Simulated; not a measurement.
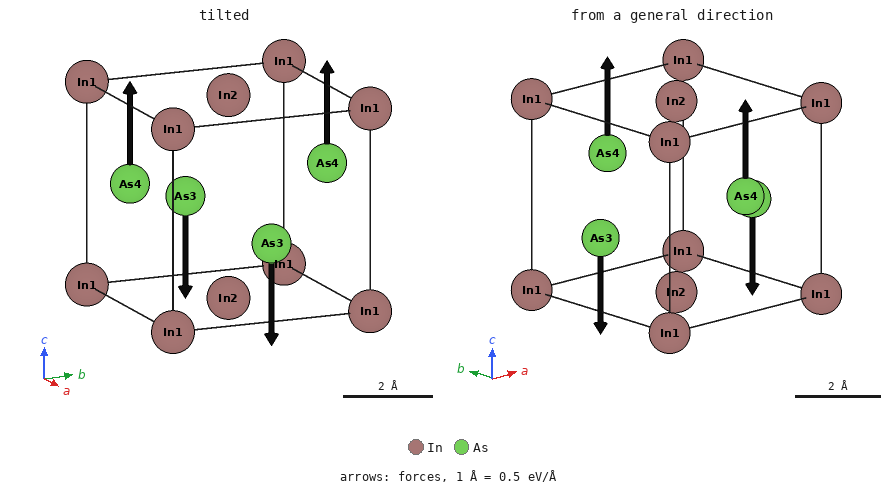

Drawn in the spheres-only manner and seen slightly off an axis and from a general direction. Atoms at the boundary of the simulation cell (the box) are drawn once for each face, edge or corner they touch. The arrows are the computed forces on the atoms.

System: InAs. The calculation: unnamed code, DFT PBEsol, scalar-relativistic, plane waves, PAW, with 420 eV cutoff, k-point mesh 10×10×10, Gaussian smearing of 0.1 eV, no spin polarisation.

Q: Is the structure at rest?

A: No. The atoms still feel forces of up to about 0.99 eV/Å, far above a usual threshold of 0.01 to 0.03 eV/Å.

Q: Identify the atom with the maximum force.

A: As3 and As4, about 0.99 eV/Å.

Provenance: a structure as deposited in the Crystallography Open Database, with elements exchanged, so it need not be a known form of the compound. The cell was then strained or its atoms displaced on purpose. It was run through an electronic-structure code as a DFT input.

The PBEsol single point behind this (4 atoms in its input) took 9.8 s (wall time) on one thread (processor not recorded). The command was `dft run input.yaml --threads 1 --pin off --max-ram 1331MiB --backend cpu --events-out ev --progress --plain --runs-dir out`. The program was a development build.
